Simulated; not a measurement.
# Si₄Mo₂C (slab): what the fields show

Input

```
crystal:
  lattice:
    - [3.2169717515, 0.0, 0.0]
    - [0.0, 3.2169717515, 0.0]
    - [0.0, 0.0, 23.3787970174]
  atoms:
    - { symbol: Si, position: [0.0, 0.0, 0.1710952021] }
    - { symbol: Mo, position: [0.5, 0.5, 0.2266291875] }
    - { symbol: Si, position: [0.0, 0.0, 0.2821631729] }
    - { symbol: Si, position: [0.5, 0.5, 0.3363088202] }
    - { symbol: Mo, position: [0.0, 0.0, 0.3923845043] }
    - { symbol: Si, position: [0.5, 0.5, 0.4439405933] }
    - { symbol: C, position: [0.875, 0.875, 0.5992094891], spin: 2.0 }
basis:
  ecutwfc: 420
kpoints:
  mp_grid: { grid: [8, 8, 1] }
hamiltonian:
  xc: pbe
  pseudopotentials: { kind: paw, paw: { folder: soft_1 } }
scf:
  occupations: { method: gaussian, width: 0.1 }
output:
  forces: true
  eigenvalues: true
  populations: true
  write_density: true
  write_potential: true
  elf: true
  volumetric_format: npy
magnetization:
  spin_polarized: true
efield:
  axis: 3
  dipole_correction: true
  ramp_width: 0.04
```

Command:

```sh
dft run input.yaml --threads 1 --pin off --max-ram 3072MiB --backend cpu --events-out ev --progress --plain --runs-dir out
```

A point of a scan over the structure, not its minimum; not relaxed (largest force 0.6 eV/Å); PAW files of the earlier set (soft_1); spin-polarised.

Theory: DFT PBE, scalar-relativistic, plane waves, PAW.

Core electrons are frozen (PAW), and the valence fields are smoothed inside the atomic spheres.

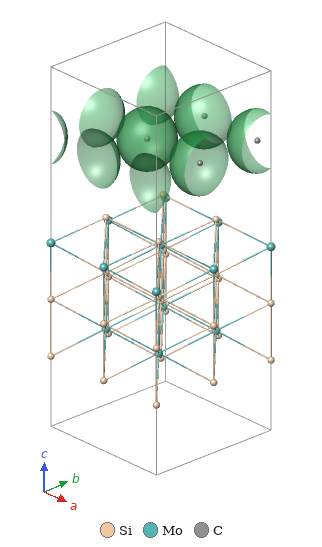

Figure 1. Isosurfaces of the spin density at +0.04 (green) and −0.04 e/Å³ (red), seen at an oblique angle. Sticks mark near contacts.

**Describe the spin distribution.**

The spin density sits on C: +1.7 μB in one cell of 7 atoms, with smaller moments on other sites: Mo (up to −0.05 μB): a single local moment. The cell of the calculation (7 atoms) carries 1.9 μB of net spin moment. Only one sign reaches the isovalue.

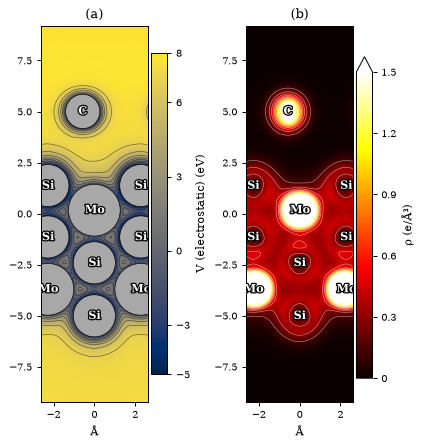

Figure 2. (a) electrostatic potential (local pseudopotential plus Hartree) felt by an electron; (b) valence pseudo-density on the (11̄0) plane of the calculation cell, a cut from vacuum to vacuum. Grey discs cover the atomic cores in the potential map.

**Describe what can be read from this map.**

The section cuts through Si, Mo and C sites.
Si–Si (2.52 Å): ρ is about 0.37 e/Å³ halfway.
Si–Mo (2.56 Å): ρ at the midpoint is about 0.44 e/Å³.
Si–Si (2.60 Å): the density is about 0.33 e/Å³ at the midpoint.
Si–Mo (2.62 Å): ρ is about 0.4 e/Å³ halfway.
The density dies away to nearly zero in the vacuum.
Outside the cores the potential energy rises away from the atoms and is highest in the vacuum; its zero is arbitrary.

**Metal or insulator at this level of theory?**

It is metallic or semimetallic at this level of theory: no gap opens.

Cost: the PBE single point behind this (7 atoms in its input) took 52 s on one thread of Intel Xeon Platinum 8259CL (Skylake/Cascade Lake), with a peak memory of 0.62 GiB. The host was shared, and the program was a development build.
